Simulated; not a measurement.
# Monolayer MgAl2S4: surface electronic structure

How far below the vacuum do the levels of monolayer MgAl2S4 lie, and where along the normal do they sit?

Main program and level: unnamed code; DFT, PBEsol, plane-wave PAW, default files, scalar-relativistic.

## Step 1: The structure

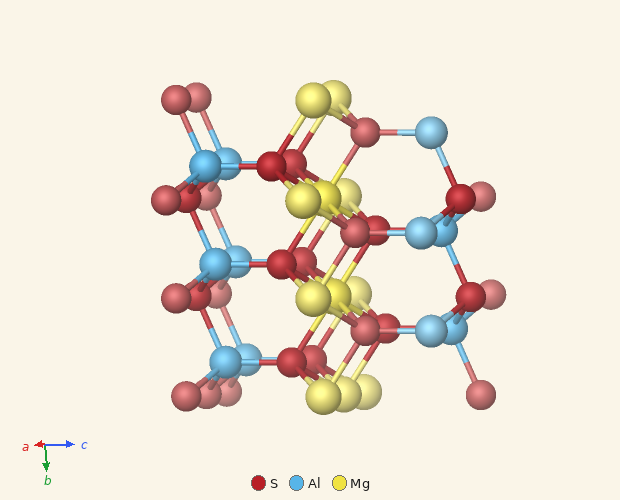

The cell as given, from the side, with the c axis across the page (sulfur red, aluminium blue, magnesium yellow). 1×2×1 cells are drawn. Some periodic images of atoms are drawn too.

The cell holds 7 atoms: 4 S, 2 Al and 1 Mg. Its edges and angles: a = 3.715 Å, b = 3.715 Å, c = 24.038 Å, α = 90.0°, β = 90.0°, γ = 120.0°. It derives from MgAl2S4. How the cell was made: sheets cut from a layered crystal; 1 sheet. Regions: L1, 1 atom (1 S); L2, 1 atom (1 Al); L3, 1 atom (1 S); mid, 1 atom (1 Mg); rest, 3 atoms (2 S and 1 Al). Vacuum lies along c.

## Step 2: Relaxing the atoms

The cut or typed positions aren't at rest, and spectra shift with geometry, so the relaxation comes first. A dispersion term is on.

input.yaml

```yaml
crystal:
  lattice:
    - [3.71523186, 0.0, 0.0]
    - [-1.85761593, 3.217485172, 0.0]
    - [0.0, 0.0, 24.0383722454]
  atoms:
    - { symbol: S, position: [0.666666667, 0.333333333, 0.687998841] }
    - { symbol: Al, position: [0.333333333, 0.666666667, 0.647743261] }
    - { symbol: S, position: [0.333333333, 0.666666667, 0.557456132] }
    - { symbol: Mg, position: [0.666666667, 0.333333333, 0.5] }
    - { symbol: S, position: [0.0, 0.0, 0.442543868] }
    - { symbol: Al, position: [0.0, 0.0, 0.352256739] }
    - { symbol: S, position: [0.666666667, 0.333333333, 0.312001159] }
kpoints:
  mp_grid: { grid: [6, 6, 1] }
scf:
  occupations: { method: fermi_dirac, width: 0.02 }
  n_extra_bands: 8
hamiltonian:
  xc: pbesol
  pseudopotentials: { kind: paw }
  dispersion: d3bj
output:
  forces: true
  write_potential: true
  volumetric_format: []
relax:
  f_tol: 0.03
  max_steps: 45
  cell: { fix: [c, alpha, beta] }
```

The run is started by

```
$ dft run input.yaml --threads 2 --pin off --max-ram 4096MiB --backend cpu --events-out ev --progress --plain --runs-dir out
```

Numbers of over 12 decimals in the logs are rounded to 6 here.

Log:

```text
scf.n_extra_bands = 8 over 20 filled bands (N_el = 40.0): the run solves 28 bands
Engine: dft, aarch64-unknown-linux-gnu
Pseudopotentials: kind: paw
Pseudopotential: S, paw, valence charge 6, recommended cutoff 420 eV (normal), S.paw
Pseudopotential: Al, paw, valence charge 3, recommended cutoff 420 eV (normal), Al.paw
Pseudopotential: Mg, paw, valence charge 10, recommended cutoff 420 eV (normal), Mg.paw
Functional definition: PBEsol
  exchange = pbesol_x
  correlation = pbesol_c
Crystal: 7 atoms, lattice volume = 287.348 Å³
Basis set: ecut = 420 eV, 5649 PW (Γ), exchange–correlation on 50×50×324 points (8 copies of the dense FFT grid, shifted against one another)
Bands: 28, of which v1, the nominal top of the filled ones, is band 20 counted from 1 (19 counted from 0)
Symmetry: 12 space group operations
Space group: P-3m1 (ITA 164), of the structure as read, at distance tolerance 6.6e-5 Å
k-points: 7 of 36
Non-local potential: S, projectors of the file, l = 0: 2, l = 1: 2, l = 2: 2
Non-local potential: Al, projectors of the file, l = 0: 2, l = 1: 2, l = 2: 1
Non-local potential: Mg, projectors of the file, l = 0: 3, l = 1: 2, l = 2: 1
PAW form: soft (Blöchl's): semilocal exchange-correlation on the pseudo side does not see the compensation charge
PAW frozen core: S, regenerated for the run's functional, and the local potential with it (the file was generated under x = pbe(κ = 0.804, μ = 0.219515), c = pbe(β = 0.066725))
PAW frozen core: Al, regenerated for the run's functional, and the local potential with it (the file was generated under x = pbe(κ = 0.804, μ = 0.219515), c = pbe(β = 0.066725))
PAW frozen core: Mg, regenerated for the run's functional, and the local potential with it (the file was generated under x = pbe(κ = 0.804, μ = 0.219515), c = pbe(β = 0.066725))
PAW one-centre angular grid: S, 110 points (default); XC on 64 Gauss nodes
PAW one-centre angular grid: Al, 110 points (default); XC on 64 Gauss nodes
PAW one-centre angular grid: Mg, 110 points (default); XC on 64 Gauss nodes
Initial density: superposition of atomic densities (neutral atoms: chi_scale 0, normalization atom), corrected by the library's trained network
Initial wavefunctions: pseudopotential atomic-orbital guess
Functional: x = pbesol(κ = 0.804, μ = 0.123457), c = pbesol(β = 0.046)
SCF iter   1: F=—  HF=-6510.330140 eV  |F-HF|=—  |Δ(HF+E_count)|=         —  Δρ=2.67e-3  dr2=3.40e-2  ethr=1.77e-3  ⟨swp⟩=10.6  Hψ=1252  notcnv=0  defer=1
preconditioner: auto → Resta (q_TF=auto, 1.964 Å⁻¹)  ε∞=2.6  [insulator: Δε(μ)=1.926 eV  Ē_g=9.874 eV  σ=0.020 eV  W_gap=1.00  n_scr=20 (ndim 8)  ℏωp=12.4 eV  f_vac=0.480  D(μ)=0.00/eV (n_scr^D=0)  ε∞_Penn≈2.6  vacuum switching on, ρ_ref=7.1e-3 e/Å³]
SCF iter   2: F=—  HF=-6510.321828 eV  |F-HF|=—  |Δ(HF+E_count)|=   8.31e-3  Δρ=1.01e-3  dr2=3.77e-3  ethr=8.50e-5  ⟨swp⟩=2.6  Hψ=371  notcnv=0  defer=23
SCF iter   3: F=—  HF=-6510.322006 eV  |F-HF|=—  |Δ(HF+E_count)|=   1.78e-4  Δρ=2.83e-4  dr2=2.42e-4  ethr=9.41e-6  ⟨swp⟩=2.6  Hψ=316  notcnv=0  defer=23
SCF iter   4: F=—  HF=-6510.322236 eV  |F-HF|=—  |Δ(HF+E_count)|=   2.30e-4  Δρ=7.04e-5  dr2=3.44e-5  ethr=6.04e-7  ⟨swp⟩=2.9  Hψ=290  notcnv=0  defer=23
SCF iter   5: F=—  HF=-6510.322229 eV  |F-HF|=—  |Δ(HF+E_count)|=   7.82e-6  Δρ=2.18e-5  dr2=1.20e-6  ethr=8.60e-8  ⟨swp⟩=2.3  Hψ=275  notcnv=0  defer=23
SCF iter   6: F=—  HF=-6510.322230 eV  |F-HF|=—  |Δ(HF+E_count)|=   1.66e-6  Δρ=6.24e-6  dr2=2.10e-7  ethr=2.50e-10  ⟨swp⟩=10.0  Hψ=1386  notcnv=0
SCF iter   7: F=-6510.322230 eV  HF=-6510.322230 eV  |F-HF|=6.41e-8  |Δ(HF+E_count)|=   1.36e-7  Δρ=2.44e-6  dr2=8.55e-8  ethr=2.50e-10  ⟨swp⟩=9.4  Hψ=1233  notcnv=0
SCF 1 converged in 7 iterations: F = -6510.322230 eV  dr2 = 8.55e-8
  greatest PAW one-centre occupation: 1.000 electrons in one spin orbital (limit 2), on the Mg atom at site 3 (counted from 0), in its partial waves of l = 0
relax step   1: F+E_penalty+E_count = -6510.32223032 eV  Δ(F+E_penalty+E_count) = +0.000e0 eV  max|allowed force component| = 1.540e-1 eV/Å  Δτ_max = 0.0000 Å  P = -1.574 GPa  Ω = 287.348 Å³  fix = [c, alpha, beta]  reactions: c -1.242 GPa  (7 SCF iters, dr2 threshold 1.00e-7 eV, accepted)
Crystal: 7 atoms, lattice volume = 278.098 Å³
Basis set: ecut = 420 eV, 5361 PW (Γ), exchange–correlation on 50×50×324 points (8 copies of the dense FFT grid, shifted against one another)
Initial density: handed on by an earlier stage of this run
Initial wavefunctions: those handed on with the density
iter 1 solved again at ethr=4.76e-5 eV; its pass at ethr=3.10e-3 eV (dr2=1.90e-2 eV) is discarded
SCF iter   1: F=—  HF=-6510.394248 eV  |F-HF|=—  |Δ(HF+E_count)|=         —  Δρ=1.95e-3  dr2=1.95e-2  ethr=4.76e-5  ⟨swp⟩=3.4  Hψ=1289  notcnv=0
preconditioner: auto → none  [insulator: Δε(μ)=2.031 eV  Ē_g=10.061 eV  σ=0.020 eV  W_gap=1.00  n_scr=14 (ndim 8)  ℏωp=12.6 eV  f_vac=0.481  D(μ)=0.00/eV (n_scr^D=0)  ε∞_Penn≈2.6]
SCF iter   2: F=—  HF=-6510.392163 eV  |F-HF|=—  |Δ(HF+E_count)|=   2.08e-3  Δρ=9.57e-4  dr2=1.81e-2  ethr=4.76e-5  ⟨swp⟩=3.4  Hψ=383  notcnv=0
SCF iter   3: F=—  HF=-6510.389753 eV  |F-HF|=—  |Δ(HF+E_count)|=   2.41e-3  Δρ=8.14e-4  dr2=5.74e-3  ethr=4.51e-5  ⟨swp⟩=3.7  Hψ=364  notcnv=0
SCF iter   4: F=—  HF=-6510.388922 eV  |F-HF|=—  |Δ(HF+E_count)|=   8.31e-4  Δρ=3.66e-4  dr2=9.46e-4  ethr=1.44e-5  ⟨swp⟩=1.0  Hψ=252  notcnv=0  defer=4
SCF iter   5: F=—  HF=-6510.388758 eV  |F-HF|=—  |Δ(HF+E_count)|=   1.64e-4  Δρ=1.25e-4  dr2=5.43e-5  ethr=2.36e-6  ⟨swp⟩=2.0  Hψ=238  notcnv=0  defer=4
SCF iter   6: F=—  HF=-6510.388656 eV  |F-HF|=—  |Δ(HF+E_count)|=   1.02e-4  Δρ=3.50e-5  dr2=2.15e-6  ethr=1.36e-7  ⟨swp⟩=2.1  Hψ=259  notcnv=0  defer=4
SCF iter   7: F=-6510.388656 eV  HF=-6510.388656 eV  |F-HF|=1.79e-8  |Δ(HF+E_count)|=   5.53e-7  Δρ=5.96e-6  dr2=6.23e-8  ethr=1.75e-9  ⟨swp⟩=10.6  Hψ=1382  notcnv=0
SCF 2 converged in 7 iterations: F = -6510.388656 eV  dr2 = 6.23e-8
relax step   2: F+E_penalty+E_count = -6510.38865636 eV  Δ(F+E_penalty+E_count) = -6.643e-2 eV  max|allowed force component| = 1.504e-1 eV/Å  Δτ_max = 0.0347 Å  P = -0.406 GPa  Ω = 278.098 Å³  energy of the carried Pulay correction = +4.163e-4 eV  fix = [c, alpha, beta]  reactions: c -0.378 GPa  (7 SCF iters, dr2 threshold 7.00e-7 eV, accepted)
Crystal: 7 atoms, lattice volume = 275.866 Å³
Basis set: ecut = 420 eV, 5313 PW (Γ), exchange–correlation on 50×50×324 points (8 copies of the dense FFT grid, shifted against one another)
iter 1 solved again at ethr=8.20e-6 eV; its pass at ethr=3.10e-3 eV (dr2=3.28e-3 eV) is discarded
SCF iter   1: F=—  HF=-6510.394201 eV  |F-HF|=—  |Δ(HF+E_count)|=         —  Δρ=6.19e-4  dr2=3.27e-3  ethr=8.20e-6  ⟨swp⟩=3.1  Hψ=1150  notcnv=0
preconditioner: auto → none  [insulator: Δε(μ)=1.989 eV  Ē_g=10.106 eV  σ=0.020 eV  W_gap=1.00  n_scr=14 (ndim 8)  ℏωp=12.6 eV  f_vac=0.482  D(μ)=0.00/eV (n_scr^D=0)  ε∞_Penn≈2.6]
SCF iter   2: F=—  HF=-6510.394095 eV  |F-HF|=—  |Δ(HF+E_count)|=   1.06e-4  Δρ=4.43e-4  dr2=3.62e-3  ethr=8.18e-6  ⟨swp⟩=3.0  Hψ=373  notcnv=0
SCF iter   3: F=—  HF=-6510.393429 eV  |F-HF|=—  |Δ(HF+E_count)|=   6.66e-4  Δρ=2.11e-4  dr2=3.03e-4  ethr=8.18e-6  ⟨swp⟩=3.0  Hψ=323  notcnv=0
SCF iter   4: F=—  HF=-6510.393309 eV  |F-HF|=—  |Δ(HF+E_count)|=   1.20e-4  Δρ=1.17e-4  dr2=4.79e-5  ethr=7.57e-7  ⟨swp⟩=2.1  Hψ=238  notcnv=0
SCF iter   5: F=—  HF=-6510.393300 eV  |F-HF|=—  |Δ(HF+E_count)|=   8.80e-6  Δρ=3.71e-5  dr2=2.20e-6  ethr=1.20e-7  ⟨swp⟩=2.0  Hψ=268  notcnv=0
SCF iter   6: F=-6510.393300 eV  HF=-6510.393300 eV  |F-HF|=9.69e-9  |Δ(HF+E_count)|=   9.91e-8  Δρ=7.93e-6  dr2=1.07e-7  ethr=1.75e-9  ⟨swp⟩=10.7  Hψ=1368  notcnv=0
SCF 3 converged in 6 iterations: F = -6510.393300 eV  dr2 = 1.07e-7
relax step   3: F+E_penalty+E_count = -6510.39330017 eV  Δ(F+E_penalty+E_count) = -4.644e-3 eV  max|allowed force component| = 3.771e-2 eV/Å  Δτ_max = 0.0170 Å  P = +0.066 GPa  Ω = 275.866 Å³  energy of the carried Pulay correction = +5.188e-4 eV  fix = [c, alpha, beta]  reactions: c +0.065 GPa  (6 SCF iters, dr2 threshold 7.00e-7 eV, accepted)
[...]
relax step   4: F+E_penalty+E_count = -6510.39352791 eV  Δ(F+E_penalty+E_count) = -2.277e-4 eV  max|allowed force component| = 3.688e-3 eV/Å  Δτ_max = 0.0026 Å  P = -0.002 GPa  Ω = 276.143 Å³  energy of the carried Pulay correction = +5.060e-4 eV  fix = [c, alpha, beta]  reactions: c -0.006 GPa  (5 SCF iters, dr2 threshold 8.89e-8 eV, accepted)
Initial wavefunctions: pseudopotential atomic-orbital guess (no wavefunctions were taken with the density)
iter 1 solved again at ethr=9.51e-7 eV; its pass at ethr=3.10e-3 eV (dr2=3.81e-4 eV) is discarded
SCF iter   1: F=—  HF=-6510.393217 eV  |F-HF|=—  |Δ(HF+E_count)|=         —  Δρ=1.15e-5  dr2=7.98e-8  ethr=9.51e-7  ⟨swp⟩=3.7  Hψ=1814  notcnv=0
eigensolver tolerance schedule: the retry pair's looser diagonalisation over-reported the residual by 4765.53 of it (diagonalisation noise at an unbounded share of the residual, at the tolerance the schedule requests for it); recorded, not acted on — ethr = c·dr2/N_el stays at c = 1.0e-1
preconditioner: auto → none  [insulator: Δε(μ)=1.974 eV  Ē_g=10.087 eV  σ=0.020 eV  W_gap=1.00  n_scr=14 (ndim 8)  ℏωp=12.6 eV  f_vac=0.482  D(μ)=0.00/eV (n_scr^D=0)  ε∞_Penn≈2.6]
SCF iter   2: F=—  HF=-6510.393141 eV  |F-HF|=—  |Δ(HF+E_count)|=   7.61e-5  Δρ=5.81e-6  dr2=4.56e-8  ethr=2.00e-10  ⟨swp⟩=3.7  Hψ=471  notcnv=0
SCF iter   3: F=—  HF=-6510.393141 eV  |F-HF|=—  |Δ(HF+E_count)|=   7.35e-8  Δρ=3.18e-6  dr2=1.20e-7  ethr=1.14e-10  ⟨swp⟩=2.0  Hψ=274  notcnv=0
SCF iter   4: F=—  HF=-6510.393141 eV  |F-HF|=—  |Δ(HF+E_count)|=   7.14e-9  Δρ=6.59e-7  dr2=1.76e-9  ethr=1.14e-10  ⟨swp⟩=2.1  Hψ=263  notcnv=0
SCF iter   5: F=—  HF=-6510.393141 eV  |F-HF|=—  |Δ(HF+E_count)|=  2.58e-10  Δρ=2.66e-7  dr2=1.23e-10  ethr=4.41e-12  ⟨swp⟩=2.0  Hψ=275  notcnv=0
SCF iter   6: F=-6510.393141 eV  HF=-6510.393141 eV  |F-HF|=1.91e-11  |Δ(HF+E_count)|=  6.64e-11  Δρ=1.02e-7  dr2=2.30e-11  ethr=1.00e-12  ⟨swp⟩=8.1  Hψ=1064  notcnv=0
SCF 5 converged in 6 iterations: F = -6510.393141 eV  dr2 = 2.30e-11
relax step   5: F+E_penalty+E_count = -6510.39314122 eV  Δ(F+E_penalty+E_count) = +3.867e-4 eV  max|allowed force component| = 3.563e-3 eV/Å  Δτ_max = 0.0000 Å  P = -0.004 GPa  Ω = 276.143 Å³  fix = [c, alpha, beta]  reactions: c -0.007 GPa  stress off target by 2.80e-3 GPa on what of the cell is left free  SCF on the basis re-selected at this cell (its energy is not comparable with the rows above)  (6 SCF iters)
basis re-selected at this cell: Δ(F+E_penalty+E_count) = +3.867e-4 eV, ΔP = -0.002 GPa vs the last step (what re-selecting the basis moved, of the pressure what is left beyond the Pulay correction that the steps carried, after the strain that the cell walked since its last selection, with what the two solves' SCF thresholds leave and, on support functions, any second-order correction that the steps lacked; it is no m [...]
SCF converged after 6 iterations
Free energy (F): -6510.393141 eV
Harris-Foulkes:  -6510.393141 eV  (|F-HF|=1.91e-11)
Internal energy: -6510.393141 eV  (E = F + TS)
E sigma→0 (E₀):  -6510.393141 eV
Fermi energy:    1.077123 eV
--- Per-component energies (eV) ---
  E_band       = -565.990860
  E_kinetic    = 555.838150
  E_local      = -19125.619395  (includes V_loc(G=0)·N_el)
  E_nonlocal   = 230.316213
  E_hartree    = 9138.033634
  E_xc         = -494.902845
  E_vxc        = -448.832535  (∫ρ·V_xc dr)
  E_paw        = -3527.549051  (= ΣΔE_a)
  E_vpaw       = -53.760712  (= ΣTr[D̂ρ^β])
  E_aug_tail   = 0.000003  (compensation charges beyond the density's cutoff)
  E_ewald      = 6714.645517
  E_disp       = -1.500305  (pairwise vdW)
  E_core_change = 0.344938  (= ΣΔE_core)
  E_smearing   = -0.000000  (= −TS)
  E_closure    = 0.000000  (closes the sum)
  Σ components = -6510.393141   (vs F -6510.393141, Δ=0.00e0)
--- Forces (eV/Å), atoms counted from 1 ---
  atom   1  S      0.00000000     0.00000000    -0.00008709
  atom   2  Al    -0.00000000    -0.00000000    -0.00102860
  atom   3  S      0.00000000    -0.00000000     0.00356274
  atom   4  Mg     0.00000000    -0.00000000     0.00000000
  atom   5  S      0.00000000     0.00000000    -0.00356274
  atom   6  Al     0.00000000     0.00000000     0.00102860
  atom   7  S     -0.00000000    -0.00000000     0.00008709
  max |Σ_I F_I| component: 1.85e-17 eV/Å
--- Stress (GPa, compression-positive) ---
       -0.002796      -0.000000      -0.000000
       -0.000000      -0.002796      -0.000000
        0.000000      -0.000000      -0.007243
  P = ⅓ Tr σ = -0.0043 GPa (-0.043 kbar)
--- Band table (eV; the first three rows and the last of 7) ---
  k-point 0: bands = [... 16 lower, -0.3549, -0.3549, 0.0942, 0.0942, 2.3717, 2.6146, 4.4941, 4.7975, ... 4 higher]
  k-point 1: bands = [... 16 lower, -1.3385, -0.7874, -0.6405, -0.0237, 3.2337, 3.3972, 4.3389, 4.5841, ... 4 higher]
  k-point 2: bands = [... 16 lower, -2.0934, -1.5585, -1.0907, -0.3090, 2.5307, 2.5743, 3.7727, 4.3174, ... 4 higher]
  k-point 6: bands = [... 16 lower, -2.2916, -1.9060, -1.9060, -1.5854, 3.4912, 3.4912, 4.6845, 4.6845, ... 4 higher]
--- Relaxed structure (4 steps of the walk, 4 accepted, 1 SCFs on fresh bases) ---
  F+E_penalty+E_count = -6510.39314122 eV   max|allowed force component| = 3.563e-3 eV/Å   (the final SCF, on the basis selected at the relaxed cell)
  cell:  # Å, volume = 276.1432 Å³
    - [3.642079, 0, 0]
    - [-1.821040, 3.154133, 0]
    - [0, 0, 24.0383722454]
  atoms:
    - { symbol: S, position: [0.666667, 0.333333, 0.687164] }
    - { symbol: Al, position: [0.333333, 0.666667, 0.646219] }
    - { symbol: S, position: [0.333333, 0.666667, 0.556660] }
    - { symbol: Mg, position: [0.666667, 0.333333, 0.5] }
    - { symbol: S, position: [-5.890449506312171e-17, -2.114710522418528e-17, 0.443340] }
    - { symbol: Al, position: [-5.83815965776018e-17, -2.114710522418528e-17, 0.353781] }
    - { symbol: S, position: [0.666667, 0.333333, 0.312836] }
```

Wall time 8.4 s (2 threads of Arm Neoverse V2, shared host); peak memory 0.5 GiB.

The steps of the relaxation:

| step | energy less that of the first step (eV) | largest force component (eV/Å) | pressure (GPa) | volume (Å³) |
| --- | --- | --- | --- | --- |
| 1 | 0.0000 | 0.1540 | -1.57 | 287.35 |
| 2 | -0.0664 | 0.1504 | -0.41 | 278.10 |
| 3 | -0.0711 | 0.0377 | 0.07 | 275.87 |
| 4 | -0.0713 | 0.0037 | 0.00 | 276.14 |
| 5* | -0.0709 | 0.0036 | 0.00 | 276.14 |

Relaxation steps marked * repeat the geometry before them on a plane-wave basis chosen anew for their cell, so energy and pressure can jump there.

Forces are held to the 12 operations that the run works with; a distortion that breaks them can't arise in this run.

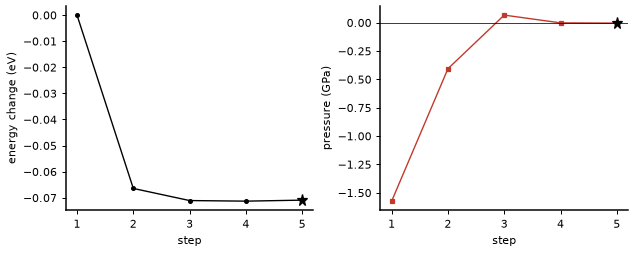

Energy and pressure along the relaxation. Stars mark steps on a basis chosen anew.

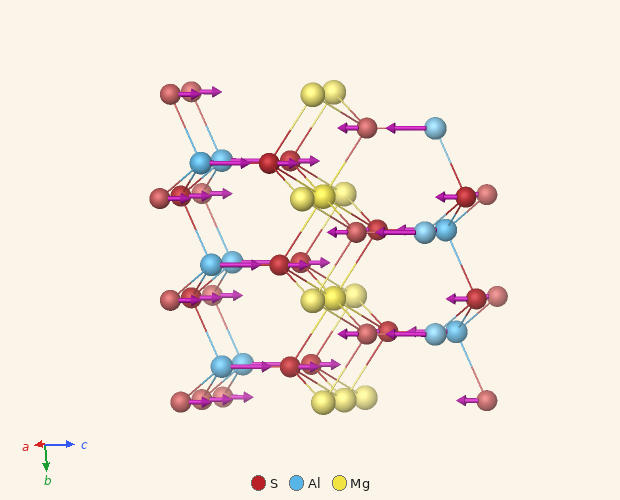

Displacements in the relaxation, exaggerated, measured against the changing cell; the longest in the cell stands for 0.04 Å. 1×2×1 cells are drawn. Some periodic images of atoms are drawn too.

| cell as run | before | after | change |
| --- | --- | --- | --- |
| a (Å) | 3.715 | 3.642 | -2.0 % |
| b (Å) | 3.715 | 3.642 | -2.0 % |

The atoms that moved most (Å, along periodic axes as changes of fractional coordinates times the final cell, across vacuum about the mean position):

| atom | dx | dy | dz | length |
| --- | --- | --- | --- | --- |
| Al6 | 0.000 | 0.000 | 0.037 | 0.037 |
| Al2 | 0.000 | 0.000 | -0.037 | 0.037 |
| S1 | 0.000 | 0.000 | -0.020 | 0.020 |
| S7 | 0.000 | 0.000 | 0.020 | 0.020 |
| S3 | 0.000 | 0.000 | -0.019 | 0.019 |
| S5 | 0.000 | 0.000 | 0.019 | 0.019 |

The relaxed structure:

```cif
data_structure
_symmetry_space_group_name_H-M 'P 1'
_symmetry_Int_Tables_number 1
_cell_length_a 3.6421
_cell_length_b 3.6421
_cell_length_c 24.0384
_cell_angle_alpha 90.000
_cell_angle_beta 90.000
_cell_angle_gamma 120.000
_cell_volume 276.14
loop_
_atom_site_label
_atom_site_type_symbol
_atom_site_fract_x
_atom_site_fract_y
_atom_site_fract_z
_atom_site_occupancy
S1 S 0.66667 0.33333 0.68716 1
Al2 Al 0.33333 0.66667 0.64622 1
S3 S 0.33333 0.66667 0.55666 1
Mg4 Mg 0.66667 0.33333 0.50000 1
S5 S 0.00000 0.00000 0.44334 1
Al6 Al 0.00000 0.00000 0.35378 1
S7 S 0.66667 0.33333 0.31284 1
```

This step gave:

```
free energy                                                         : -6510.3931 eV
Fermi energy                                                        : 1.077 eV
symmetry operations                                                 : 12
pressure                                                            : -0.004278 GPa
gap on the k-mesh                                                   : 1.974 eV
ionisation potential, upper face                                    : 5.299 eV
upper vacuum level less the lowest empty level (Kohn–Sham affinity) : 3.325 eV
ionisation potential, lower face                                    : 5.299 eV
```

The relaxation ends with a largest force component of 0.0036 eV/Å.

(Part 1 of 3 ends here.)

[Logs are printed without paths, hosts, clocks, repeated set-up lines and the standing remarks that a program may print on its own settings, such as how far it seeks lower states.]

[Hosts, paths, dates, database ids (printed as entryN), source tags and the programs' standing remarks are cut or masked in the printed files.]

[Maps of the electrostatic potential energy from the program leave out the sawtooth potential of an applied field or a dipole correction, so their vacuum need not be flat; work functions include it.]
